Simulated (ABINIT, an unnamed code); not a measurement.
# KBr (Pm-3m): Bethe-Salpeter spectra with ABINIT, part 2 of 3

Aim: the absorption spectrum of KBr (Pm-3m) with electron-hole interaction, and what each part of the kernel does.

ABINIT 10.8.3.22 (patched build) and the unnamed code; LDA and many-body steps on it, plane waves. Known limits of the many-body steps: not at the basis limit; no spin-orbit coupling; coarse k mesh; bindings not settled in the k mesh.

So far. Step 5 (Excitons): The lowest state lies at 4.726 eV, 1.301 eV under the direct gap. Step 6 (Triplet (no exchange term)): The lowest triplet lies at 4.602 eV; without spin-orbit coupling triplets are dark, so no spectrum is read.

## 7. Beyond Tamm-Dancoff

Level of this step: Bethe-Salpeter equation on LDA with a scissors shift, plane waves, norm-conserving pseudopotentials (ABINIT).

run.abi reads:

```
acell 3*1.0 Angstrom
rprim 
  4.043499000000 0.000000000000 0.000000000000
  0.000000000000 4.043499000000 0.000000000000
  0.000000000000 0.000000000000 4.043499000000
ntypat 2
znucl 19 35
natom 2
typat 1 2
xred 
  0.000000000000 0.000000000000 0.000000000000
  0.500000000000 0.500000000000 0.500000000000
pp_dirpath "pseudos"
pseudos "K.upf, Br.upf"
ecut 32
ngkpt 2 2 2
nshiftk 1
shiftk 0 0 0
kptopt 1
chksymbreak 0
istwfk *1
occopt 1
irdwfk 1
optdriver 99
bs_calctype 1
mbpt_sciss 2.286 eV
bs_loband 6
nband 11
bs_exchange_term 1
bs_coulomb_term 11
bs_coupling 1
bs_algorithm 1
bs_freq_mesh 0 10 0.1 eV
zcut 0.15 eV
ecuteps 3.6
ecutwfn 16
inclvkb 2
irdscr 1
indata_prefix "in"
outdata_prefix "out"
tmpdata_prefix "tmp"
```

The run is started by

```bash
abinit run.abi > log
```

Numbers of over 12 decimals in the logs are rounded to 6 here.

Log:

```text
.Version 10.8.3.22 of ABINIT. v10.8.2 released Aug 2026.

 Symmetries : space group Pm -3 m (#221); Bravais cP (primitive cubic)
[... echo of the input left out ...]
== DATASET  1 ==================================================================
-   mpi_nproc: 1, omp_nthreads: -1 (-1 if OMP is not activated)

--- !DatasetInfo
iteration_state: {dtset: 1, }
dimensions: {natom: 2, nkpt: 4, mband: 11, nsppol: 1, nspinor: 1, nspden: 1, mpw: 1406, }
cutoff_energies: {ecut:  16.0, pawecutdg:  -1.0, }
electrons: {nelect:   1.60000000E+01, charge:   0.00000000E+00, occopt:   1.00000000E+00, tsmear:   1.00000000E-02, }

 Exciton: Calculation of dielectric properties by solving the Bethe-Salpeter equation
 in frequency domain and reciprocal space on a transitions basis set.
 Based on a program developed by L. Reining, V. Olevano, F. Sottile,
 S. Albrecht, and G. Onida. Incorporated in ABINIT by M. Giantomassi.

.Using double precision arithmetic ; gwpc =  8

[... cell and pseudopotentials left out ...]
--------------------------------------------------------------------------------

 ==== K-mesh for the wavefunctions ====
 Number of points in the irreducible wedge :     4
[... list of points left out ...]
 Together with 48 symmetry operations and time-reversal symmetry
 yields     8 points in the full Brillouin Zone.

 ==== Q-mesh for the screening function ====
 Number of points in the irreducible wedge :     4
[... list of points left out ...]
 Together with 48 symmetry operations and time-reversal symmetry
 yields     8 points in the full Brillouin Zone.

 vcoul_init : cutoff-mode = AUXILIARY_FUNCTION
 q-points for optical limit:   1
     1)      0.000010    0.000020    0.000030
 setmesh: FFT mesh size selected  =    20x   20x   20
[...]
q = (  0.000000  1.216120  0.000000) [r.l.u.]
 q = (  0.000000  0.000000  1.216120) [r.l.u.]
 q = (  1.216120  0.000000  0.000000) [r.l.u.]
 q = (  0.000000  1.216120  0.000000) [r.l.u.]
 q = (  0.000000  0.000000  1.216120) [r.l.u.]
 Number of electrons calculated from density =   15.9977; Expected =   16.0000
 average of density, n =  0.035858
 r_s =    1.8812
 omega_plasma =   18.2663 [eV]

. Writing resonant excitonic Hamiltonian on file out_BSR; file size=   0.00 [Gb].
. Writing coupling excitonic Hamiltonian on file out_BSC; file size=   0.00 [Gb].
. Direct diagonalization of the full excitonic Hamiltonian, Matrix size= 144
. Using LAPACK sequential version to solve FHv = ev with H positive definite.
 First excitonic eigenvalue:    4.73 [eV].
 Last  excitonic eigenvalue:   11.12 [eV].

 GW  direct gap       6.03  0.00 [eV]
 EXC direct gap       4.73  0.00 [eV]
 EXC binding energy   1.30  0.00 [eV]

 Excitonic eigenvalues up to the GW energy gap [eV]
 73 (  4.73  0.00)
 74 (  4.73  0.00)
 75 (  4.73  0.00)
 76 (  5.98  0.00)
 77 (  6.00  0.00)
 78 (  6.00  0.00)

 Macroscopic dielectric function:
 omega [eV] <KS_RPA_nlf>  <GW_RPA_nlf>  <BSE>
   0.0000   3.2594   0.0000   2.5867   0.0000   2.9629   0.0000
   0.1000   3.2603   0.0027   2.5870   0.0008   2.9635   0.0018
   0.2000   3.2630   0.0053   2.5878   0.0016   2.9653   0.0036
[...]
0.8000   3.3178   0.0228   2.6043   0.0067   3.0022   0.0151
   0.9000   3.3340   0.0261   2.6090   0.0076   3.0129   0.0173

 Writing KS-RPA macroscopic dielectric function without local fields to file: out_RPA_NLF_MDF
 Writing GW-RPA macroscopic dielectric function without local fields to file: out_GW_NLF_MDF
 Writing EXC Macroscopic dielectric function to file: out_EXC_MDF

== END DATASET(S) ==============================================================
================================================================================

 -outvars: echo values of variables after computation  --------
           etotal      0.0000000000E+00
            nband          11
             nkpt           4
          spgroup         221
 [... the other variables as echoed above ...]

 Calculation completed.
```

This step gave:

```
direct gap of the transition levels              : 6.027 eV
transitions in the window                        : 72
lowest state                                     : 4.73 eV
binding of the lowest state below the direct gap : 1.297 eV
Coulomb term of one mesh cell                    : 1.404 eV
```

The binding is 0.92 times the screened Coulomb term of one mesh cell (1.40 eV), so it is not shown settled.

The lowest state lies at 4.730 eV, 1.297 eV under the direct gap.

The ε₂ has structure finer than the step of the table below, so its rows give means over 0.5 eV, whole bins alone (the curve runs from 0 to 10 eV). Peaks (eV: height): BSE 4.70: 14.0, 6.80: 12.0, 7.50: 8.79, 9.80: 2.72; no electron-hole interaction 6.00: 8.94, 8.60: 19.7; Kohn-Sham, no shift 3.70: 8.58, 6.30: 19.6, 8.60: 3.67.

Mean over the three Cartesian directions of q; broadening 0.15 eV; transition window only. Limits: finite bands, cutoff and mesh; no spin-orbit coupling; coarse k mesh; exciton not shown settled in the k mesh. The ε₂ by photon energy; means over each step:

| photon energy (eV) | BSE | no electron-hole interaction | Kohn-Sham, no shift |
| --- | --- | --- | --- |
| 0.5 | 0.00924 | 0.00411 | 0.0137 |
| 1.0 | 0.0196 | 0.00851 | 0.0299 |
| 1.5 | 0.0325 | 0.0134 | 0.0523 |
| 2.0 | 0.0504 | 0.0193 | 0.0898 |
| 2.5 | 0.0786 | 0.0268 | 0.171 |
| 3.0 | 0.131 | 0.0370 | 0.462 |
| 3.5 | 0.253 | 0.0521 | 3.69 |
| 4.0 | 0.719 | 0.0769 | 3.50 |
| 4.5 | 6.06 | 0.125 | 0.600 |
| 5.0 | 5.10 | 0.253 | 0.577 |
| 5.5 | 0.805 | 0.950 | 1.84 |
| 6.0 | 0.755 | 5.60 | 8.71 |
| 6.5 | 3.95 | 1.29 | 10.9 |
| 7.0 | 6.70 | 0.513 | 1.45 |
| 7.5 | 5.88 | 0.798 | 1.04 |
| 8.0 | 1.25 | 3.91 | 1.51 |
| 8.5 | 0.533 | 13.4 | 2.39 |
| 9.0 | 1.19 | 4.62 | 1.18 |
| 9.5 | 1.14 | 0.948 | 0.816 |

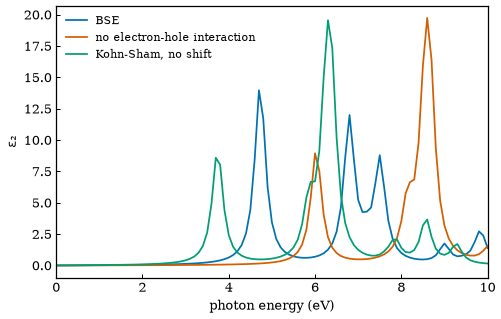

ε₂ against photon energy.

## 8. RPA with local fields (no direct term)

Edit run.abi of step 7 so:

```diff
@@ -27,8 +27,8 @@
 bs_loband 6
-nband 11
+nband 12
 bs_exchange_term 1
-bs_coulomb_term 11
-bs_coupling 1
-bs_algorithm 1
-bs_freq_mesh 0 10 0.1 eV
+bs_coulomb_term 0
+bs_coupling 0
+bs_algorithm 2
+bs_freq_mesh 0 12 0.1 eV
 zcut 0.15 eV
@@ -38,2 +38,4 @@
 irdscr 1
+bs_haydock_niter 300
+bs_haydock_tol -0.02 0
 indata_prefix "in"
```

The run is started by

```bash
abinit run.abi > log
```

Log:

```text
.Version 10.8.3.22 of ABINIT. v10.8.2 released Aug 2026.

 Symmetries : space group Pm -3 m (#221); Bravais cP (primitive cubic)
[... echo of the input left out ...]
== DATASET  1 ==================================================================
-   mpi_nproc: 1, omp_nthreads: -1 (-1 if OMP is not activated)

--- !DatasetInfo
iteration_state: {dtset: 1, }
dimensions: {natom: 2, nkpt: 4, mband: 12, nsppol: 1, nspinor: 1, nspden: 1, mpw: 1406, }
cutoff_energies: {ecut:  16.0, pawecutdg:  -1.0, }
[...]
0.1000   3.6123   0.0028   2.8666   0.0009   2.7462   0.0008
   0.2000   3.6151   0.0056   2.8675   0.0018   2.7469   0.0015
[...]
0.8000   3.6727   0.0239   2.8853   0.0072   2.7622   0.0062
   0.9000   3.6897   0.0273   2.8904   0.0082   2.7666   0.0070

== END DATASET(S) ==============================================================
================================================================================

 -outvars: echo values of variables after computation  --------
           etotal      0.0000000000E+00
            nband          12
             nkpt           4
          spgroup         221
 [... the other variables as echoed above ...]

 Calculation completed.
```

This step gave:

```yaml
direct_gap_of_the_transition_levels: 6.027 eV
transitions_in_the_window: 96
```

The ε₂ has structure finer than the step of the table below, so its rows give means over 0.5 eV, whole bins alone (the curve runs from 0 to 11.9 eV). Peaks (eV: height): BSE 6.10: 8.41, 8.80: 16.3; no electron-hole interaction 6.00: 8.95, 8.60: 19.8, 11.30: 7.19; Kohn-Sham, no shift 3.70: 8.59, 6.30: 19.6, 9.00: 7.47.

Mean over the three Cartesian directions of q; broadening 0.15 eV; transition window only. Limits: finite bands, cutoff and mesh; no spin-orbit coupling; coarse k mesh. The ε₂ by photon energy; means over each step:

| photon energy (eV) | BSE | no electron-hole interaction | Kohn-Sham, no shift |
| --- | --- | --- | --- |
| 0.5 | 0.00382 | 0.00446 | 0.0145 |
| 1.0 | 0.00785 | 0.00918 | 0.0313 |
| 1.5 | 0.0124 | 0.0145 | 0.0545 |
| 2.0 | 0.0177 | 0.0208 | 0.0928 |
| 2.5 | 0.0244 | 0.0287 | 0.175 |
| 3.0 | 0.0333 | 0.0394 | 0.467 |
| 3.5 | 0.0463 | 0.0550 | 3.70 |
| 4.0 | 0.0674 | 0.0806 | 3.50 |
| 4.5 | 0.107 | 0.130 | 0.612 |
| 5.0 | 0.208 | 0.258 | 0.592 |
| 5.5 | 0.693 | 0.957 | 1.86 |
| 6.0 | 4.93 | 5.61 | 8.74 |
| 6.5 | 1.52 | 1.30 | 11.0 |
| 7.0 | 0.426 | 0.526 | 1.55 |
| 7.5 | 0.480 | 0.816 | 1.51 |
| 8.0 | 1.64 | 3.94 | 2.60 |
| 8.5 | 6.03 | 13.4 | 3.43 |
| 9.0 | 9.56 | 4.68 | 5.72 |
| 9.5 | 1.40 | 1.11 | 2.29 |
| 10.0 | 1.74 | 2.52 | 0.599 |
| 10.5 | 1.34 | 2.16 | 0.203 |
| 11.0 | 1.71 | 4.91 | 0.116 |
| 11.5 | 3.99 | 4.69 | 0.0784 |

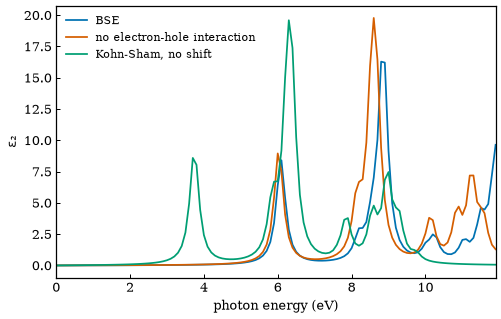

ε₂ against photon energy.

## 9. Dielectric constant by perturbation theory

This step: unnamed code; DFT, LDA, linear response to an electric field, plane waves, PAW.

ε∞ sets how strongly the crystal screens. Perturbation theory gives it with local fields and without a sum over empty bands.

input.yaml reads:

```yaml
crystal:
  lattice:
    - [4.043499, 0.0, 0.0]
    - [0.0, 4.043499, 0.0]
    - [0.0, 0.0, 4.043499]
  atoms:
    - { symbol: K, position: [0.0, 0.0, 0.0] }
    - { symbol: Br, position: [0.5, 0.5, 0.5] }
kpoints:
  mp_grid: { grid: [6, 6, 6] }
hamiltonian:
  xc: lda
scf:
  occupations: { method: fixed }
dielectric: {}
```

The run is started by

```bash
dft run input.yaml --threads 1 --pin off --max-ram 1382MiB --backend cpu --events-out ev --progress --plain --runs-dir out
```

Log:

```text
Engine: dft, aarch64-unknown-linux-gnu
Pseudopotentials: kind: paw
Pseudopotential: K, paw, valence charge 9, recommended cutoff 420 eV (normal), K.paw
Pseudopotential: Br, paw, valence charge 7, recommended cutoff 420 eV (normal), Br.paw
Functional definition: SPW92
  exchange = slater_x
  correlation = pw_c
Crystal: 2 atoms, lattice volume = 66.111 Å³
[...]
site 0:
         1.21946    0.00000    0.00000
        -0.00000    1.21946    0.00000
         0.00000    0.00000    1.21946
    site 1:
        -1.21946   -0.00000    0.00000
         0.00000   -1.21946    0.00000
         0.00000    0.00000   -1.21946
  Z* charge neutrality: 3.876e-3 e pre-enforcement
  solved inside a basis spanned on kpoints, on 6×6×6 k-points, its susceptibility summed on 10×10×10: ε∞ is read to err by 7.4e-3, Z* by 1.2e-2 e (field_mesh: kpoints solves on kpoints); Z* is corrected for what the basis lacks
[key lines of the parts left out:]
SCF converged after 8 iterations
Free energy (F): -4193.481341 eV
Fermi energy:    2.008487 eV
```

The job ended after 17 s (1 thread; peak memory 0.38 GiB).

The field response gives a mean ε∞ of 2.90, which the model screening below takes as its input.

## 10. Model screening

This step: ABINIT 10.8.3.22 (patched build); Bethe-Salpeter equation on LDA with a scissors shift, plane waves, norm-conserving pseudopotentials.

Edit run.abi of step 8 so:

```diff
@@ -29,3 +29,3 @@
 bs_exchange_term 1
-bs_coulomb_term 0
+bs_coulomb_term 21
 bs_coupling 0
@@ -37,3 +37,4 @@
 inclvkb 2
-irdscr 1
+mdf_epsinf 2.9
+irdden 1
 bs_haydock_niter 300
```

The run is started by

```bash
abinit run.abi > log
```

Log:

```text
.Version 10.8.3.22 of ABINIT. v10.8.2 released Aug 2026.

 Symmetries : space group Pm -3 m (#221); Bravais cP (primitive cubic)
[... echo of the input left out ...]
== DATASET  1 ==================================================================
-   mpi_nproc: 1, omp_nthreads: -1 (-1 if OMP is not activated)

--- !DatasetInfo
iteration_state: {dtset: 1, }
dimensions: {natom: 2, nkpt: 4, mband: 12, nsppol: 1, nspinor: 1, nspden: 1, mpw: 1406, }
cutoff_energies: {ecut:  16.0, pawecutdg:  -1.0, }
[...]
0.1000   3.6123   0.0028   2.8666   0.0009   3.4075   0.0021
   0.2000   3.6151   0.0056   2.8675   0.0018   3.4096   0.0042
[...]
0.8000   3.6727   0.0239   2.8853   0.0072   3.4527   0.0177
   0.9000   3.6897   0.0273   2.8904   0.0082   3.4653   0.0202

== END DATASET(S) ==============================================================
================================================================================

 -outvars: echo values of variables after computation  --------
           etotal      0.0000000000E+00
            nband          12
             nkpt           4
          spgroup         221
 [... the other variables as echoed above ...]

 Calculation completed.
```

This step gave:

```
direct gap of the transition levels : 6.027 eV
transitions in the window           : 96
Coulomb term of one mesh cell       : 1.745 eV
```

The ε₂ has structure finer than the step of the table below, so its rows give means over 0.5 eV, whole bins alone (the curve runs from 0 to 11.9 eV). Peaks (eV: height): BSE 4.50: 13.0, 6.60: 12.7, 7.20: 9.43, 8.70: 2.96, 9.80: 6.02, 10.20: 6.94; no electron-hole interaction 6.00: 8.95, 8.60: 19.8, 11.30: 7.19; Kohn-Sham, no shift 3.70: 8.59, 6.30: 19.6, 9.00: 7.47.

Mean over the three Cartesian directions of q; broadening 0.15 eV; transition window only. Limits: finite bands, cutoff and mesh; no spin-orbit coupling; coarse k mesh; exciton not shown settled in the k mesh. The ε₂ by photon energy; means over each step:

| photon energy (eV) | BSE | no electron-hole interaction | Kohn-Sham, no shift |
| --- | --- | --- | --- |
| 0.5 | 0.0108 | 0.00446 | 0.0145 |
| 1.0 | 0.0229 | 0.00918 | 0.0313 |
| 1.5 | 0.0382 | 0.0145 | 0.0545 |
| 2.0 | 0.0598 | 0.0208 | 0.0928 |
| 2.5 | 0.0953 | 0.0287 | 0.175 |
| 3.0 | 0.165 | 0.0394 | 0.467 |
| 3.5 | 0.358 | 0.0550 | 3.70 |
| 4.0 | 1.53 | 0.0806 | 3.50 |
| 4.5 | 7.91 | 0.130 | 0.612 |
| 5.0 | 1.54 | 0.258 | 0.592 |
| 5.5 | 0.655 | 0.957 | 1.86 |
| 6.0 | 1.28 | 5.61 | 8.74 |
| 6.5 | 7.89 | 1.30 | 11.0 |
| 7.0 | 7.66 | 0.526 | 1.55 |
| 7.5 | 3.59 | 0.816 | 1.51 |
| 8.0 | 0.785 | 3.94 | 2.60 |
| 8.5 | 1.54 | 13.4 | 3.43 |
| 9.0 | 1.60 | 4.68 | 5.72 |
| 9.5 | 2.76 | 1.11 | 2.29 |
| 10.0 | 5.13 | 2.52 | 0.599 |
| 10.5 | 3.34 | 2.16 | 0.203 |
| 11.0 | 0.654 | 4.91 | 0.116 |
| 11.5 | 0.213 | 4.69 | 0.0784 |

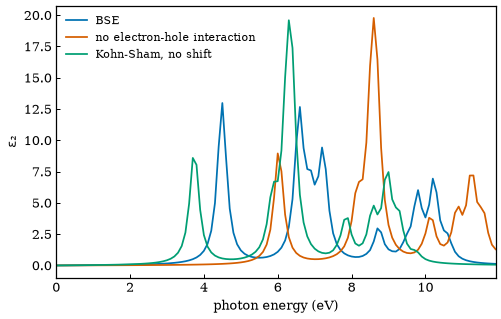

ε₂, plotted against photon energy.

## 11. Empty states on the mesh, 4×4×4 mesh, 22 bands

This step: DFT, LDA, plane waves, norm-conserving pseudopotentials.

run.abi reads:

```
acell 3*1.0 Angstrom
rprim 
  4.043499000000 0.000000000000 0.000000000000
  0.000000000000 4.043499000000 0.000000000000
  0.000000000000 0.000000000000 4.043499000000
ntypat 2
znucl 19 35
natom 2
typat 1 2
xred 
  0.000000000000 0.000000000000 0.000000000000
  0.500000000000 0.500000000000 0.500000000000
pp_dirpath "pseudos"
pseudos "K.upf, Br.upf"
ecut 32
ngkpt 4 4 4
nshiftk 1
shiftk 0.11 0.21 0.31
kptopt 3
chksymbreak 0
iscf -2
irdden 1
istwfk *1
nband 22
nbdbuf 4
tolwfr 1e-09
nstep 60
prtvol 0
indata_prefix "in"
outdata_prefix "out"
tmpdata_prefix "tmp"
```

The run is started by

```bash
abinit run.abi > log
```

Log:

```text
.Version 10.8.3.22 of ABINIT. v10.8.2 released Aug 2026.

 Symmetries : space group Pm -3 m (#221); Bravais cP (primitive cubic)
[... echo of the input left out ...]
== DATASET  1 ==================================================================
-   mpi_nproc: 1, omp_nthreads: -1 (-1 if OMP is not activated)

--- !DatasetInfo
iteration_state: {dtset: 1, }
dimensions: {natom: 2, nkpt: 64, mband: 22, nsppol: 1, nspinor: 1, nspden: 1, mpw: 3875, }
cutoff_energies: {ecut:  32.0, pawecutdg:  -1.0, }
[...]
-1.00642   -0.43842   -0.40456   -0.40435   -0.40358    0.01851    0.02249    0.02401
   0.17136    0.24378    0.24609    0.37931    0.38061    0.38654    0.47204    0.48028
   0.51457    0.53003    0.54331    0.61475    0.62825    0.64151
 prteigrs : prtvol=0 or 1, do not print more k-points.

== END DATASET(S) ==============================================================
================================================================================

 -outvars: echo values of variables after computation  --------
            nband          22
             nkpt          64
          spgroup         221
 [... the other variables as echoed above ...]

 Calculation completed.
```

This step gave:

- gap: 3.765 eV
- k of the valence top: 0.0275, -0.4475, -0.4225
- k of the conduction bottom: 0.0275, 0.0525, 0.0775
- least direct gap: 4.010 eV
- k points computed: 64
- lowest point of the top converged band, above the valence top: 11.30 eV

On this mesh the gap is 3.765 eV.

## 12. Denser, shifted k mesh (4×4×4)

This step: Bethe-Salpeter equation on LDA with a scissors shift, plane waves, norm-conserving pseudopotentials.

Edit run.abi of step 11 so:

```diff
@@ -20,10 +20,23 @@
 chksymbreak 0
-iscf -2
+istwfk *1
+occopt 1
+irdwfk 1
+optdriver 99
+bs_calctype 1
+mbpt_sciss 2.286 eV
+bs_loband 6
+nband 14
+bs_exchange_term 1
+bs_coulomb_term 21
+bs_coupling 0
+bs_algorithm 2
+bs_freq_mesh 0 12 0.1 eV
+zcut 0.15 eV
+ecuteps 3
+ecutwfn 16
+inclvkb 2
+mdf_epsinf 2.9
 irdden 1
-istwfk *1
-nband 22
-nbdbuf 4
-tolwfr 1e-09
-nstep 60
-prtvol 0
+bs_haydock_niter 300
+bs_haydock_tol -0.02 0
 indata_prefix "in"
```

The run is started by

```bash
abinit run.abi > log
```

Log:

```text
.Version 10.8.3.22 of ABINIT. v10.8.2 released Aug 2026.

 Symmetries : space group Pm -3 m (#221); Bravais cP (primitive cubic)
[... echo of the input left out ...]
== DATASET  1 ==================================================================
-   mpi_nproc: 1, omp_nthreads: -1 (-1 if OMP is not activated)

--- !DatasetInfo
iteration_state: {dtset: 1, }
dimensions: {natom: 2, nkpt: 64, mband: 14, nsppol: 1, nspinor: 1, nspden: 1, mpw: 1378, }
cutoff_energies: {ecut:  16.0, pawecutdg:  -1.0, }
[...]
0.1000   2.6688   0.0011   2.2529   0.0005   2.4993   0.0008
   0.2000   2.6699   0.0023   2.2533   0.0009   2.5001   0.0016
[...]
0.8000   2.6931   0.0095   2.2624   0.0037   2.5168   0.0068
   0.9000   2.6998   0.0108   2.2650   0.0041   2.5216   0.0077

== END DATASET(S) ==============================================================
================================================================================

 -outvars: echo values of variables after computation  --------
           etotal      0.0000000000E+00
            nband          14
             nkpt          64
          spgroup         221
 [... the other variables as echoed above ...]

 Calculation completed.
```

This step gave:

| Property | Result |
| --- | --- |
| direct gap of the transition levels | 6.295 eV |
| transitions in the window | 1152 |
| Coulomb term of one mesh cell | 0.8724 eV |

[end of part 2 of 3]

[Paths, hosts, dates, memory and timing lines, banners, echoed tables and standing remarks are left out of the program output.]

[Logs are printed without paths, hosts, clocks, repeated set-up lines and the standing remarks that a program may print on its own settings, such as how far it seeks lower states.]

[Runs of the session that timed out or met a known fault of the program may be left out.]

[Hosts, paths, dates, database ids (printed as entryN), source tags and the programs' standing remarks are cut or masked in the printed files.]

[G0W0 gaps are taken among the corrected bands and points alone; a level outside them can change the order at an edge.]

[Where the unnamed code stands beside ABINIT at settings called matched, ABINIT's density can come from a denser mesh and the files from another edition; pairs whose starting gaps differed by over 0.03 eV were left out, so agreement reads better than it is.]
